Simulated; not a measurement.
# hcp Co(0001) / hcp Ru(0001) interface: specific resistance, part 2 of 3

Wanted: 2AR for the hcp Co(0001) / hcp Ru(0001) interface, at several levels. Experiment: current-perpendicular-to-plane resistances of sputtered multilayers at 4.2 K give 2AR* = 1 fΩ m² and a spin-asymmetry γ = -0.2 (J. Bass, CPP magnetoresistance of magnetic multilayers: a critical review, arXiv:1511.07387 (2015), Table 13). Those interfaces are textured, rough and intermixed over some layers.

unnamed code; plane-wave DFT, PBE, PAW files, collinear spin; ballistic transport by layer matching (Landauer), zero bias (the session's first sound run).

So far: The starting structure; Transmission: PBE.

### 2. Transmission: PBE (continued)

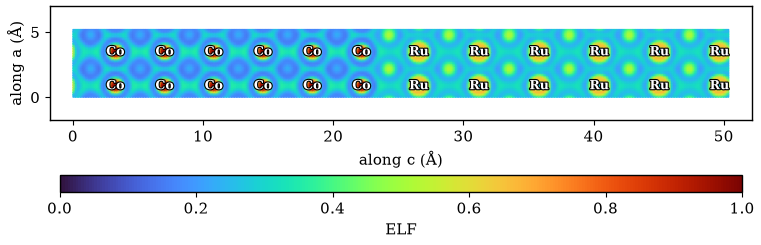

ELF in the ca plane at fractional y = 0.667, with atoms of Co and Ru within 0.2 Å of it. It is the smooth field of the valence electrons, not physical close to the nuclei.

The larger of the two leads' potential steps is 5.3 meV from period to period, small in itself. The program estimates the junction's conductance to 2.3 % from the k-mesh, 0.2 % from the leads' distance from neutral and 9.7 % from their steps.

### 3. Resistance: PBE

This step: plane-wave DFT, PBE, PAW files, collinear spin; ballistic transport by layer matching (Landauer), zero bias; specific resistance of one interface, 1/T less the mean of the leads' 1/N.

This step gave:

| Item | Value |
| --- | --- |
| area resistance | 0.5556 fΩ m² |
| T over the leads' mean channel count | 0.5027 |
| spin asymmetry γ | -0.6309 (R down - R up) / (R down + R up) |
| twice the interface resistance (2AR, or 2AR* for magnets) | 1.846 fΩ m² |

2AR*, the mean of the two spins' resistances, is 1.85 fΩ m² here, against 1 measured.

By hand, with means over the energies near the Fermi level: RA per spin = A (h/e²)(1/T − ½[1/N₁ + 1/N₂]); spin up: 5.880×10⁻²⁰ m² × 25 813 Ω × (1/0.3173 − ½[1/0.6413 + 1/1.288]) = 3.01 fΩ m²; spin down: 5.880×10⁻²⁰ m² × 25 813 Ω × (1/0.8195 − ½[1/1.305 + 1/1.288]) = 0.681 fΩ m². The spins conduct in parallel, so 1/RA = 1/3.01 + 1/0.681 and RA = 0.556 fΩ m²; γ = (0.681 − 3.01)/(0.681 + 3.01) = -0.63, and 2AR* = (3.01 + 0.681)/2 = 1.85 fΩ m².

### 4. Transmission: PBE, coarse mesh, least span asked of the mesh across the current 40 Å

The same cell on a mesh a third as fine shows what a quick run would give. To save time only the energies from -0.06 to 0.06 eV are solved. The mesh is 18×18 and the cutoff, the files' own for this level, 420 eV.

This step: plane-wave DFT, PBE, PAW files, collinear spin; ballistic transport by layer matching (Landauer), zero bias.

input.yaml reads:

```yaml
crystal:
  lattice:
    - [2.6056, 0.0, 0.0]
    - [-1.3028, 2.2565157921, 0.0]
    - [0.0, 0.0, 50.3903564422]
  atoms:
    - { symbol: Co, position: [0.0, 0.0, 0.019845067], spin: 2.0 }
    - { symbol: Co, position: [0.3333333333, 0.6666666667, 0.0573605206], spin: 2.0 }
    - { symbol: Co, position: [0.0, 0.0, 0.0948759741], spin: 2.0 }
    - { symbol: Co, position: [0.3333333333, 0.6666666667, 0.1323914277], spin: 2.0 }
    - { symbol: Co, position: [0.0, 0.0, 0.1699068813], spin: 2.0 }
    - { symbol: Co, position: [0.3333333333, 0.6666666667, 0.2074223348], spin: 2.0 }
    - { symbol: Co, position: [0.0, 0.0, 0.2449377884], spin: 2.0 }
    - { symbol: Co, position: [0.3333333333, 0.6666666667, 0.282453242], spin: 2.0 }
    - { symbol: Co, position: [0.0, 0.0, 0.3199686956], spin: 2.0 }
    - { symbol: Co, position: [0.3333333333, 0.6666666667, 0.3574841491], spin: 2.0 }
    - { symbol: Co, position: [0.0, 0.0, 0.3949996027], spin: 2.0 }
    - { symbol: Co, position: [0.3333333333, 0.6666666667, 0.4325150563], spin: 2.0 }
    - { symbol: Ru, position: [0.0, 0.0, 0.4741817229] }
    - { symbol: Ru, position: [0.3333333333, 0.6666666667, 0.5199996027] }
    - { symbol: Ru, position: [0.0, 0.0, 0.5658174825] }
    - { symbol: Ru, position: [0.3333333333, 0.6666666667, 0.6116353622] }
    - { symbol: Ru, position: [0.0, 0.0, 0.657453242] }
    - { symbol: Ru, position: [0.3333333333, 0.6666666667, 0.7032711217] }
    - { symbol: Ru, position: [0.0, 0.0, 0.7490890015] }
    - { symbol: Ru, position: [0.3333333333, 0.6666666667, 0.7949068813] }
    - { symbol: Ru, position: [0.0, 0.0, 0.840724761] }
    - { symbol: Ru, position: [0.3333333333, 0.6666666667, 0.8865426408] }
    - { symbol: Ru, position: [0.0, 0.0, 0.9323605206] }
    - { symbol: Ru, position: [0.3333333333, 0.6666666667, 0.9781784003] }
magnetization:
  spin_polarized: true
kpoints:
  mp_grid: { grid: [16, 16, 1] }
hamiltonian:
  xc: pbe
scf:
  occupations: { method: fermi_dirac, width: 0.1 }
output:
  transmission:
    leads: [[5, 7], [17, 19]]
    kmesh: [18, 18]
    e_range: [-0.06, 0.06]
    de: 0.04
  write_potential: true
  write_density: true
  volumetric_format: npy
```

The run is started by

```sh
$ dft run input.yaml --threads 4 --pin off --max-ram 15360MiB --backend cpu --events-out ev --progress --plain --runs-dir out
```

Numbers of over 12 decimals in the logs are rounded to 6 here.

Log:

```text
[...]
Crystal: 24 atoms, lattice volume = 296.274 Å³
Basis set: ecut = 420 eV, 5935 PW (Γ)
Bands: 252, of which v1, the nominal top of the filled ones, is band 198 counted from 1 (197 counted from 0)
Symmetry: 12 space group operations
[...]
k-points: 30 of 256
[...]
Starting moments: Σ|m| = 24 μB on 12 of 24 sites
[...]
SCF iter   1: F=—  HF=-132055.208097 eV  |F-HF|=—  |Δ(HF+E_count)|=         —  Δρ=6.39e-2 (↑6.39e-2 ↓6.10e-2)  dr2=7.15e2  dr2_m=9.54e-1  M=18.756 μB ∫|m|=19.855 μB  β_m=0.30  ethr=3.10e-3  ⟨swp⟩=4.7  Hψ=44753  notcnv=0  defer=653
[...]
SCF iter  23: F=-132055.279058 eV  HF=-132055.279058 eV  |F-HF|=7.34e-8  |Δ(HF+E_count)|=  1.46e-10  Δρ=1.42e-6 (↑6.60e-7 ↓1.42e-6)  dr2=7.44e-8  dr2_m=5.37e-10  M=18.894 μB ∫|m|=21.147 μB  ethr=2.53e-11  ⟨swp⟩=8.0  Hψ=46692  notcnv=0
SCF 1 converged in 23 iterations: F = -132055.279058 eV  dr2 = 7.44e-8
[...]
transmission: 357 of 3552 steps passed
transmission: 713 of 3552 steps passed
[...]
transmission: 3552 of 3552 steps passed
SCF converged after 23 iterations
Magnetization: 18.8945 μB (207.4472 up, 188.5528 down)
Absolute magnetization: 21.1582 μB (∫|ρ↑−ρ↓|, with the PAW one-centre terms)
[...]
Per-site moments (μB) at R_I (Å): [(1.487796, 0.996572), (1.689975, 0.996572), (1.688720, 0.996572), (1.691856, 0.996572), (1.690533, 0.996572), (1.691022, 0.996572), (1.691022, 0.996572), (1.690533, 0.996572), (1.691856, 0.996572), (1.688720, 0.996572), (1.689975, 0.996572), (1.487796, 0.996572), (-0.00704511, 1.065445), (-0.029319, 1.074810), (0.00300686, 1.074810), (-0.00682234, 1.074810), (0.00429835, 1.074810), (0.00182354, 1.074810), (0.00182354, 1.074810), (0.00429835, 1.074810), (-0.00682234, 1.074810), (0.00300686, 1.074810), (-0.029319, 1.074810), (-0.00704511, 1.065445)]
Free energy (F): -132055.279058 eV
[...]
Internal energy: -132054.462097 eV  (E = F + TS)
E sigma→0 (E₀):  -132054.870577 eV
Entropy (-TS):   -0.816961 eV (-34.040 meV/atom)
Fermi energy:    21.124566 eV
[...]
--- Band table (eV; the first three rows and the last of 60) ---
  k-point 0 ↑: bands = [... 194 lower, 19.7622, 19.8120, 19.8598, 19.9536, 19.9536, 20.1150, 20.1150, 20.2392, ... 50 higher]
  k-point 1 ↑: bands = [... 194 lower, 19.6082, 19.7523, 19.7840, 19.9132, 19.9403, 19.9452, 20.0072, 20.0626, ... 50 higher]
  k-point 2 ↑: bands = [... 194 lower, 19.5066, 19.5532, 19.5693, 19.5746, 19.5856, 19.6951, 19.7400, 19.8846, ... 50 higher]
  k-point 29 ↓: bands = [... 194 lower, 21.9887, 22.0341, 22.0717, 22.1065, 22.1135, 22.1239, 22.1340, 22.1565, ... 50 higher]
--- Transmission ---
  basis      : 55 plane waves across, 48 finite elements along
  points     : 37, standing for a mesh of 18 x 18
[...]
channels       : 7.253086e-1 up, 1.345679e0 down
    conductance    : none, the energies end too early or step too widely for 300 K: set another output.transmission.e_range or a lower de, or, where they end at an eighth of basis.ecutwfc, a higher one
    slowest decay  : 0.0715 /Å at (0.2222, 0.0000)
[...]
channels       : 1.339506e0 up, 1.339506e0 down
[...]
slowest decay  : 0.0390 /Å at (0.2778, 0.2222)
  junction   : crystal 0 to crystal 1, 12.09 to 32.67 Å
    transmission   : 3.266657e-1 up, 8.800199e-1 down
[...]
```

Run time: 4.5 min. Hardware: 4 threads of Arm Neoverse V1, shared host; peak memory 3.8 GiB.

The run finished; it serves as a test, and its numbers are not taken as the result.

### 5. Resistance: PBE, coarse mesh

This step: plane-wave DFT, PBE, PAW files, collinear spin; ballistic transport by layer matching (Landauer), zero bias; specific resistance of one interface, 1/T less the mean of the leads' 1/N.

Numbers from this step:

```yaml
area_resistance: 0.5281 fΩ m²
t_over_the_leads_mean_channel_count: 0.5044
spin_asymmetry_gamma: -0.6528 (R down - R up) / (R down + R up)
twice_the_interface_resistance_2ar_or_2ar_star_for_magnets: 1.841 fΩ m²
```

2AR*, the mean of the two spins' resistances, is 1.84 fΩ m² here, against 1.85 in the first run; 50.4 % of the two leads' mean channel count pass, 50.3 % before.

### 6. Transmission: LDA

The functional changes to LDA at the same atoms, which shifts d bands against the Fermi level. To save time only the energies from -0.06 to 0.06 eV are solved. The mesh is 54×54 and the cutoff, the files' own for this level, 420 eV.

This step: plane-wave DFT, LDA, PAW files, collinear spin; ballistic transport by layer matching (Landauer), zero bias.

Changes to input.yaml since step 4:

```diff
@@ -35,3 +35,3 @@
 hamiltonian:
-  xc: pbe
+  xc: lda
 scf:
@@ -41,3 +41,3 @@
     leads: [[5, 7], [17, 19]]
-    kmesh: [18, 18]
+    kmesh: [54, 54]
     e_range: [-0.06, 0.06]
```

Log:

```text
[...]
Crystal: 24 atoms, lattice volume = 296.274 Å³
Basis set: ecut = 420 eV, 5935 PW (Γ)
Bands: 252, of which v1, the nominal top of the filled ones, is band 198 counted from 1 (197 counted from 0)
Symmetry: 12 space group operations
[...]
k-points: 30 of 256
[...]
Starting moments: Σ|m| = 24 μB on 12 of 24 sites
[...]
SCF iter   1: F=—  HF=-129851.740310 eV  |F-HF|=—  |Δ(HF+E_count)|=         —  Δρ=7.56e-2 (↑7.56e-2 ↓6.52e-2)  dr2=7.83e2  dr2_m=1.90e0  M=17.870 μB ∫|m|=18.747 μB  β_m=0.30  ethr=3.10e-3  ⟨swp⟩=4.7  Hψ=45001  notcnv=0  defer=652
[...]
SCF iter  23: F=-129848.942503 eV  HF=-129848.942503 eV  |F-HF|=5.47e-8  |Δ(HF+E_count)|=   1.85e-9  Δρ=4.57e-7 (↑1.95e-7 ↓4.57e-7)  dr2=5.49e-8  dr2_m=5.82e-11  M=18.137 μB ∫|m|=19.703 μB  ethr=2.53e-11  ⟨swp⟩=8.1  Hψ=47042  notcnv=0
SCF 1 converged in 23 iterations: F = -129848.942503 eV  dr2 = 5.49e-8
[...]
transmission: 2605 of 26016 steps passed
transmission: 5205 of 26016 steps passed
[...]
transmission: 26016 of 26016 steps passed
SCF converged after 23 iterations
Magnetization: 18.1369 μB (207.0684 up, 188.9316 down)
Absolute magnetization: 19.7101 μB (∫|ρ↑−ρ↓|, with the PAW one-centre terms)
[...]
Per-site moments (μB) at R_I (Å): [(1.358526, 0.996572), (1.604356, 0.996572), (1.607918, 0.996572), (1.611497, 0.996572), (1.611321, 0.996572), (1.611900, 0.996572), (1.611900, 0.996572), (1.611321, 0.996572), (1.611497, 0.996572), (1.607918, 0.996572), (1.604356, 0.996572), (1.358526, 0.996572), (-0.011945, 1.065445), (-0.022705, 1.074810), (0.00175025, 1.074810), (-0.0046741, 1.074810), (0.00388369, 1.074810), (0.00155179, 1.074810), (0.00155179, 1.074810), (0.00388369, 1.074810), (-0.0046741, 1.074810), (0.00175025, 1.074810), (-0.022705, 1.074810), (-0.011945, 1.065445)]
Free energy (F): -129848.942503 eV
[...]
Internal energy: -129848.100124 eV  (E = F + TS)
E sigma→0 (E₀):  -129848.521314 eV
Entropy (-TS):   -0.842379 eV (-35.099 meV/atom)
Fermi energy:    20.742499 eV
[...]
--- Band table (eV; the first three rows and the last of 60) ---
  k-point 0 ↑: bands = [... 194 lower, 19.4881, 19.4960, 19.4960, 19.6911, 19.6911, 19.8558, 19.8558, 19.9825, ... 50 higher]
  k-point 1 ↑: bands = [... 194 lower, 19.3130, 19.4851, 19.5138, 19.5992, 19.6198, 19.6818, 19.7269, 19.7722, ... 50 higher]
  k-point 2 ↑: bands = [... 194 lower, 19.1251, 19.2640, 19.2812, 19.2831, 19.3044, 19.4216, 19.4660, 19.6127, ... 50 higher]
  k-point 29 ↓: bands = [... 194 lower, 21.5706, 21.6403, 21.6494, 21.6563, 21.6676, 21.6682, 21.6998, 21.7112, ... 50 higher]
--- Transmission ---
  basis      : 55 plane waves across, 48 finite elements along
  points     : 271, standing for a mesh of 54 x 54
[...]
channels       : 6.258573e-1 up, 1.334705e0 down
[...]
slowest decay  : 0.0135 /Å at (0.2222, 0.0000)
[...]
channels       : 1.292867e0 up, 1.292867e0 down
[...]
slowest decay  : 0.0217 /Å at (0.2778, 0.2593)
  junction   : crystal 0 to crystal 1, 12.09 to 32.67 Å
    transmission   : 3.074815e-1 up, 8.830413e-1 down
[...]
```

Elapsed: 5.8 min, on 4 threads; peak memory 3.8 GiB; 22 min of CPU time.

Numbers from this step:

- free energy: -129848.9425 eV
- energy at zero smearing: -129848.5213 eV
- Fermi energy: 20.74 eV
- magnetization: 18.14 μB
- absolute magnetization: 19.71 μB
- step of the lead's potential: 5.5 meV
- step of the upper lead's potential: 2.7 meV

Per spin. Transmission, zone mean against energy, zero at the Fermi level:

```
energy (eV)   T up  T down
    -0.0600  0.292   0.862
    -0.0200  0.307   0.883
     0.0200  0.323   0.871
     0.0600  0.323   0.866
```

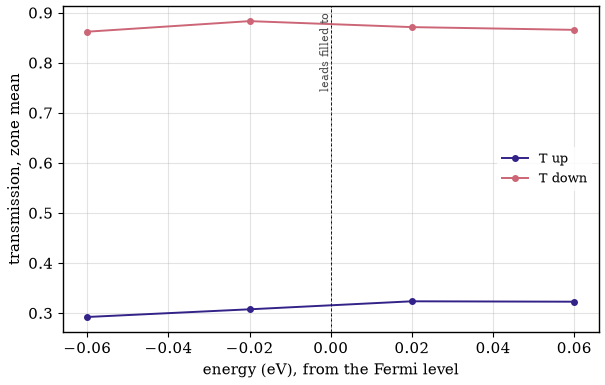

Transmission, zone mean, plotted against energy.

Nearest the Fermi level spin up passes 0.307 of 0.626 channels of the lower lead and spin down 0.883 of 1.33.

### 7. Resistance: LDA

This step: plane-wave DFT, LDA, PAW files, collinear spin; ballistic transport by layer matching (Landauer), zero bias; specific resistance of one interface, 1/T less the mean of the leads' 1/N.

Numbers from this step:

| Property | Result |
| --- | --- |
| area resistance | 0.4893 fΩ m² |
| T over the leads' mean channel count | 0.5222 |
| spin asymmetry γ | -0.6814 (R down - R up) / (R down + R up) |
| twice the interface resistance (2AR, or 2AR* for magnets) | 1.827 fΩ m² |

2AR*, the mean of the two spins' resistances, is 1.83 fΩ m² here, against 1.85 in the first run; 52.2 % of the two leads' mean channel count pass, 50.3 % before.

### 8. Transmission: r2SCAN, cutoff 500 eV

The same with r2SCAN, the dearer rung. To save time only the energies from -0.06 to 0.06 eV are solved. The mesh is 54×54 and the cutoff, the files' own for this level, 500 eV.

This step: plane-wave DFT, r2SCAN, PAW files, collinear spin; ballistic transport by layer matching (Landauer), zero bias.

Changes to input.yaml since step 6:

```diff
@@ -35,3 +35,3 @@
 hamiltonian:
-  xc: lda
+  xc: r2scan
 scf:
```

Total energies of two functionals don't compare. The cutoff isn't typed and follows the default for these files.

Log:

```text
[...]
Crystal: 24 atoms, lattice volume = 296.274 Å³
Basis set: ecut = 500 eV, 7587 PW (Γ), exchange–correlation on 80×80×1500 points (64 copies of the dense FFT grid, shifted against one another)
Bands: 252, of which v1, the nominal top of the filled ones, is band 198 counted from 1 (197 counted from 0)
Symmetry: 12 space group operations
[...]
k-points: 30 of 256
[...]
Starting moments: Σ|m| = 24 μB on 12 of 24 sites
[...]
SCF iter   1: F=—  HF=-132260.259790 eV  |F-HF|=—  |Δ(HF+E_count)|=         —  Δρ=6.62e-2 (↑5.19e-2 ↓6.62e-2)  dr2=6.29e2  dr2_τ=4.34e-1  dr2_m=1.36e0  M=21.871 μB ∫|m|=23.481 μB  β_m=1.00  ethr=3.10e-3  ⟨swp⟩=5.0  Hψ=46060  notcnv=0  defer=672
[...]
SCF iter  27: F=-132263.736754 eV  HF=-132263.736754 eV  |F-HF|=3.63e-8  |Δ(HF+E_count)|=   1.15e-8  Δρ=9.83e-7 (↑6.36e-7 ↓9.83e-7)  dr2=4.28e-8  dr2_τ=4.92e-11  dr2_m=4.73e-10  M=21.160 μB ∫|m|=25.436 μB  ethr=2.48e-11  ⟨swp⟩=8.3  Hψ=46939  notcnv=0
SCF 1 converged in 27 iterations: F = -132263.736754 eV  dr2 = 4.28e-8
[...]
transmission: 2607 of 26016 steps passed
transmission: 5207 of 26016 steps passed
[...]
transmission: 26016 of 26016 steps passed
this state was not tested for a lower state beside it, because the mixer in use, unlike msr1, does not test its closes by its own steps (another_mixer; see scf.mixing.algorithm and scf.lower_state_search)
SCF converged after 27 iterations
Magnetization: 21.1603 μB (208.5801 up, 187.4199 down)
Absolute magnetization: 25.4613 μB (∫|ρ↑−ρ↓|, with the PAW one-centre terms)
[...]
Per-site moments (μB) at R_I (Å): [(1.879216, 0.996572), (1.938572, 0.996572), (1.919389, 0.996572), (1.917939, 0.996572), (1.916522, 0.996572), (1.917114, 0.996572), (1.917114, 0.996572), (1.916522, 0.996572), (1.917939, 0.996572), (1.919389, 0.996572), (1.938572, 0.996572), (1.879216, 0.996572), (0.028084, 1.065445), (-0.066267, 1.074810), (0.013166, 1.074810), (-0.017663, 1.074810), (0.00280997, 1.074810), (0.00305998, 1.074810), (0.00305998, 1.074810), (0.00280997, 1.074810), (-0.017663, 1.074810), (0.013166, 1.074810), (-0.066267, 1.074810), (0.028084, 1.065445)]
Free energy (F): -132263.736754 eV
[...]
Internal energy: -132262.965438 eV  (E = F + TS)
E sigma→0 (E₀):  -132263.351096 eV
Entropy (-TS):   -0.771316 eV (-32.138 meV/atom)
Fermi energy:    21.081258 eV
[...]
--- Band table (eV; the first three rows and the last of 60) ---
  k-point 0 ↑: bands = [... 194 lower, 18.9788, 19.1531, 19.1531, 19.3060, 19.3060, 19.4226, 19.4226, 19.5021, ... 50 higher]
  k-point 1 ↑: bands = [... 194 lower, 19.0195, 19.1110, 19.1416, 19.1625, 19.1813, 19.2861, 19.2922, 19.3121, ... 50 higher]
  k-point 2 ↑: bands = [... 194 lower, 19.0235, 19.0436, 19.0876, 19.1266, 19.1429, 19.2189, 19.2462, 19.3284, ... 50 higher]
  k-point 29 ↓: bands = [... 194 lower, 22.0782, 22.1355, 22.1788, 22.2461, 22.3065, 22.3217, 22.3530, 22.3747, ... 50 higher]
--- Transmission ---
  basis      : 61 plane waves across, 48 finite elements along
  points     : 271, standing for a mesh of 54 x 54
[...]
channels       : 7.390261e-1 up, 1.424554e0 down
[...]
slowest decay  : 0.0159 /Å at (0.1296, 0.0926)
[...]
channels       : 1.313443e0 up, 1.296982e0 down
[...]
slowest decay  : 0.0224 /Å at (0.2778, 0.2593)
  junction   : crystal 0 to crystal 1, 12.09 to 32.67 Å
    transmission   : 3.544246e-1 up, 6.577498e-1 down
[...]
```

Elapsed: 11 min, on 4 threads; peak memory 5.2 GiB; 41 min of CPU time.

This step gave:

| Quantity | Value |
| --- | --- |
| free energy | -132263.7368 eV |
| energy at zero smearing | -132263.3511 eV |
| Fermi energy | 21.08 eV |
| magnetization | 21.16 μB |
| absolute magnetization | 25.46 μB |
| step of the lead's potential | 5.9 meV |
| step of the upper lead's potential | 5.7 meV |

Per spin. Transmission, zone mean against energy, zero at the Fermi level:

```
energy (eV)   T up  T down
    -0.0600  0.335   0.639
    -0.0200  0.354   0.658
     0.0200  0.363   0.662
     0.0600  0.356   0.647
```

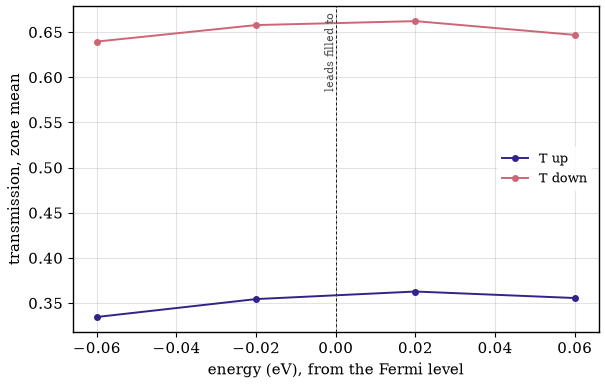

Transmission, zone mean against energy.

Nearest the Fermi level spin up passes 0.354 of 0.739 channels of the lower lead and spin down 0.658 of 1.42.

### 9. Resistance: r2SCAN

This step: plane-wave DFT, r2SCAN, PAW files, collinear spin; ballistic transport by layer matching (Landauer), zero bias; specific resistance of one interface, 1/T less the mean of the leads' 1/N.

Numbers from this step:

```
area resistance                                           : 0.8251 fΩ m²
T over the leads' mean channel count                      : 0.4280
spin asymmetry γ                                          : -0.3893 (R down - R up) / (R down + R up)
twice the interface resistance (2AR, or 2AR* for magnets) : 1.945 fΩ m²
```

2AR*, the mean of the two spins' resistances, is 1.94 fΩ m² here, against 1.85 in the first run; 42.8 % of the two leads' mean channel count pass, 50.3 % before.

(Continued in part 3 of 3.)

[Logs are printed without paths, hosts, clocks, repeated set-up lines and the standing remarks that a program may print on its own settings, such as how far it seeks lower states.]

[Hosts, paths, dates, database ids (printed as entryN), source tags and the programs' standing remarks are cut or masked in the printed files.]
